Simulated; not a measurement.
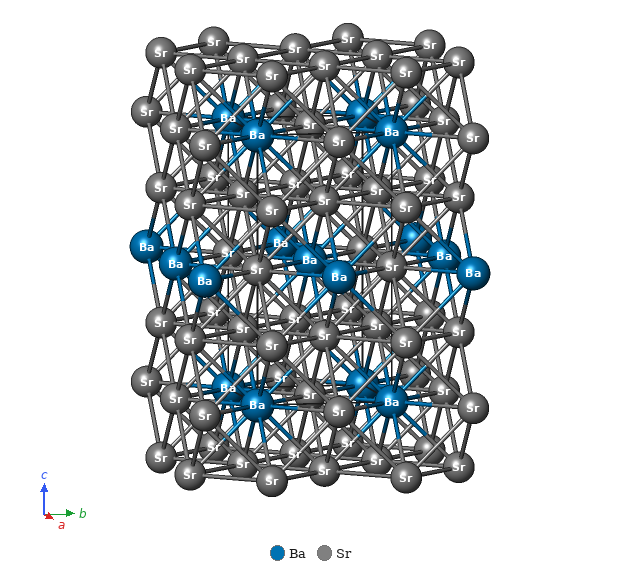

BaSr3 (space group I4/mmm, No. 139): the end point of a relaxation at fixed volume with DFT r2SCAN, scalar-relativistic, plane waves, PAW.

Bonds are taken as Ba–Sr below 5 Å and Sr–Sr below 5 Å. Atoms with one bond or none are removed and atoms with two bonds are replaced by edges, until no such atom is left.

### What kind of net remains, and which atoms are its nodes?

A uninodal 12-connected, three-periodic net: Ba and Sr are 12-connected nodes.

### Which named net is it?

It is the fcu net, known from cubic close packing.

### Is the net interpenetrated?

It is a single net, without interpenetration.

### Give the first ten terms of the coordination sequence (nodes one, two, three … edges away).

Ba and Sr: 12, 42, 92, 162, 252, 362, 492, 642, 812, 1002.

Timing: the r2SCAN fixed-volume relaxation behind this (4 atoms in its input) took 2.9 min (wall time) on one thread of Intel Xeon Platinum 8488C (Sapphire Rapids). The host was shared with other jobs. The program was a development build.
